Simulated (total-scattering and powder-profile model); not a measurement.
# Thermal motion in the pair distribution function of BaFe₂PbO₅

BaFe₂PbO₅, orthorhombic, space group Pnma (No. 62), a = 5.857 Å, b = 4.026 Å and c = 21.607 Å (computed by DFT). G(r) was computed for X-rays from the same positions with three strengths of thermal motion, and cut at Q = 24 Å⁻¹.

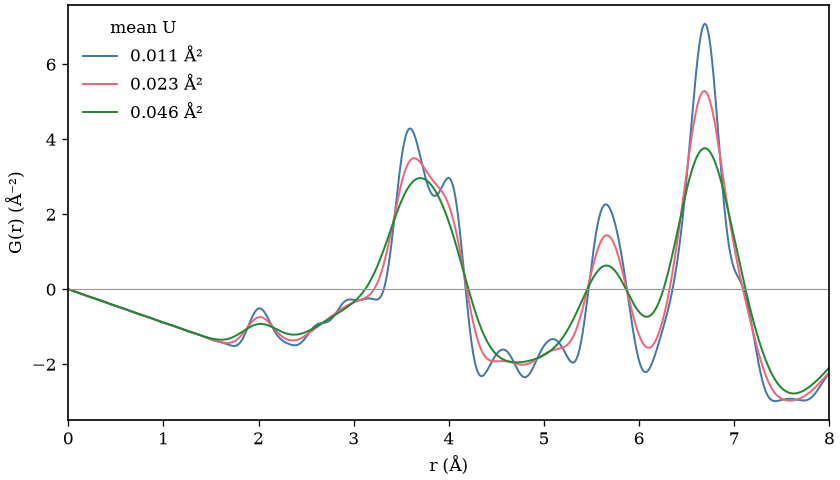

The highest peak shown, at 6.69 Å, sinks from 7.1 to 3.8 Å⁻² as the mean square displacement of the atoms (along one direction) goes from 0.011 to 0.046 Å². A pair's distance spreads by the displacements of both atoms, so its peak has the variance Uᵢ + Uⱼ; the number of pairs, and with it the area, stays. The model lets near neighbours move partly together, which keeps the first peaks sharper than the far ones. Whether BaFe₂PbO₅ takes this structure at room conditions isn't tested here.
